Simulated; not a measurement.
**LiMg: 5 runs along one coordinate**

System: LiMg (Cmmm, 2 atoms in the cell).
Method: DFT LDA, scalar-relativistic, plane waves, PAW, no spin polarisation.

The 5 runs differ only in the geometry, by a strain of the cell at fixed fractional positions. Against run 3, the strain is εzz = η. The structure derives from a Materials Project entry.

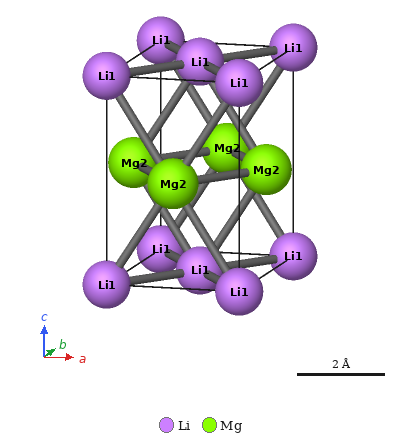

Figure 1. The structure of run 3 (ball-and-stick view of the cell 2 times as large as that of the calculation, set on its symmetry axes, seen slightly off an axis; atoms are numbered from 1 in the order of the input).

## Input of run 3
```yaml
crystal:
  lattice:
    - [1.586648652, -2.2649926292, 0.0]
    - [1.586648652, 2.2649926292, 0.0]
    - [0.0, 0.0, 4.8884131]
  atoms:
    - { symbol: Li, position: [0.0, 0.0, 0.0] }
    - { symbol: Mg, position: [0.5, 0.5, 0.5] }
basis:
  ecutwfc: 420
kpoints:
  mp_grid: { grid: [16, 16, 10] }
hamiltonian:
  xc: lda
scf:
  occupations: { method: gaussian, width: 0.15 }
output:
  forces: true
  stress: true
  eigenvalues: true
```

Run 2 differs from it as follows:
```diff
-    - [0.0, 0.0, 4.8884131]
+    - [0.0, 0.0, 4.692876576]
```

## Results, with one run withheld

| run | strain parameter η (%) | free energy per atom, from the lowest run given (meV) | pressure (GPa) |
| --- | --- | --- | --- |
| 1 | −8.0000 | 27.06 | 8.07 |
| 2 | −4.0000 | ? | ? |
| 3 | 0.0000 | 0.00 | 4.69 |
| 4 | 4.0000 | 7.95 | 3.49 |
| 5 | 8.0000 | 27.15 | 2.55 |

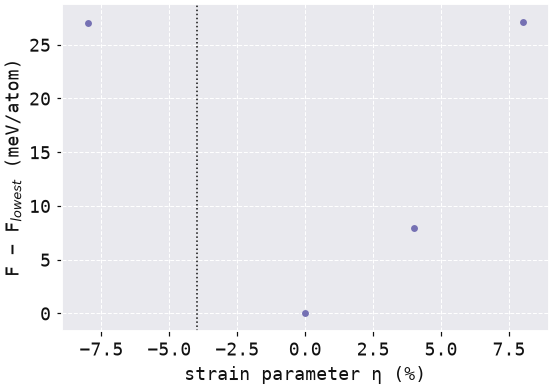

Figure 2. Free energy per atom of the runs given; the dotted line marks run 2.

Estimate the energy of run 2 from the others.

A quadratic polynomial in the coordinate, fitted to the 4 runs given, misses them by at most 0.67 meV per atom. With x = η − 1.0000, it reads F = 0.94589 + 0.86051 x + 0.41697 x² (meV per atom). At run 2 it gives 7.07 meV per atom, and the run itself gives 5.75. The fit has its minimum at η = −0.0319 %. So low a polynomial doesn't follow these energies more closely.

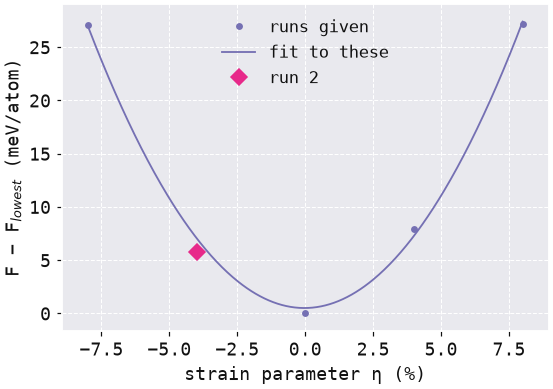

Figure 3. The fit and the withheld run.

## Output, shortened to warnings, some set-up lines, iterations and results (run 2)
```
Basis set: ecut = 420 eV, 657 PW (Γ)
Symmetry: 8 space group operations
k-points: 438 of 2560
Initial density: superposition of atomic densities (neutral atoms: chi_scale 0, normalization atom), corrected by the library's trained network
[...]
SCF iter   1: F=—  HF=-2103.234353 eV  |F-HF|=—  |Δ(HF+E_count)|=         —  Δρ=6.65e-3  dr2=5.05e-3  ethr=1.77e-3  ⟨swp⟩=5.0  Hψ=29664  notcnv=0
SCF iter   2: F=—  HF=-2103.226021 eV  |F-HF|=—  |Δ(HF+E_count)|=   8.33e-3  Δρ=2.71e-3  dr2=1.14e-3  ethr=3.88e-5  ⟨swp⟩=2.0  Hψ=10608  notcnv=0
SCF iter   3: F=—  HF=-2103.224899 eV  |F-HF|=—  |Δ(HF+E_count)|=   1.12e-3  Δρ=4.32e-4  dr2=6.77e-5  ethr=8.76e-6  ⟨swp⟩=2.1  Hψ=7126  notcnv=0
SCF iter   4: F=—  HF=-2103.224902 eV  |F-HF|=—  |Δ(HF+E_count)|=   3.31e-6  Δρ=1.25e-4  dr2=1.91e-5  ethr=5.21e-7  ⟨swp⟩=1.6  Hψ=5007  notcnv=0
SCF iter   5: F=—  HF=-2103.224896 eV  |F-HF|=—  |Δ(HF+E_count)|=   5.59e-6  Δρ=2.78e-5  dr2=2.03e-7  ethr=1.47e-7  ⟨swp⟩=1.6  Hψ=4987  notcnv=0
SCF iter   6: F=-2103.224896 eV  HF=-2103.224896 eV  |F-HF|=7.53e-10  |Δ(HF+E_count)|=   4.64e-8  Δρ=2.14e-6  dr2=1.30e-9  ethr=7.69e-10  ⟨swp⟩=5.5  Hψ=20129  notcnv=0
SCF 1 converged in 6 iterations: F = -2103.224896 eV  dr2 = 1.30e-9
SCF converged after 6 iterations
Free energy (F): -2103.224896 eV
Harris-Foulkes:  -2103.224896 eV  (|F-HF|=7.53e-10)
Internal energy: -2103.218315 eV  (E = F + TS)
E sigma→0 (E₀):  -2103.221606 eV
Entropy (-TS):   -0.006581 eV (-3.291 meV/atom)
Fermi energy:    4.735509 eV
--- Per-component energies (eV) ---
  E_band       = -439.151796
  E_kinetic    = 98.875591
  E_local      = -1842.325829  (includes V_loc(G=0)·N_el)
  E_nonlocal   = 63.783663
  E_hartree    = 665.456233
  E_xc         = -39.493790
  E_vxc        = -51.385082  (∫ρ·V_xc dr)
  E_paw        = -289.298369  (= ΣΔE_a)
  E_vpaw       = -39.012846  (= ΣTr[D̂ρ^β])
  E_aug_tail   = 0.000010  (compensation charges beyond the density's cutoff)
  E_ewald      = -760.366303
  E_core_change = 0.150479  (= ΣΔE_core)
  E_smearing   = -0.006581  (= −TS)
  E_closure    = -0.000000  (closes the sum)
  Σ components = -2103.224896   (vs F -2103.224896, Δ=0.00e0)
--- Forces (eV/Å), atoms counted from 1 ---
  atom   1  Li     0.00000000     0.00000000     0.00000000
  atom   2  Mg     0.00000000     0.00000000     0.00000000
  max |Σ_I F_I| component: 3.08e-33 eV/Å
--- Stress (GPa, compression-positive) ---
        6.498169       0.000000       0.000000
        0.000000       9.030177       0.000000
        0.000000       0.000000       3.048574
  P = ⅓ Tr σ = 6.1923 GPa (61.923 kbar)
```

Cost: 5 timed runs behind this (LDA single point; inputs of 2 atoms) took 6.3 to 6.9 s of wall time each (median 6.8 s), on one thread (processor not recorded). The program was a development build.
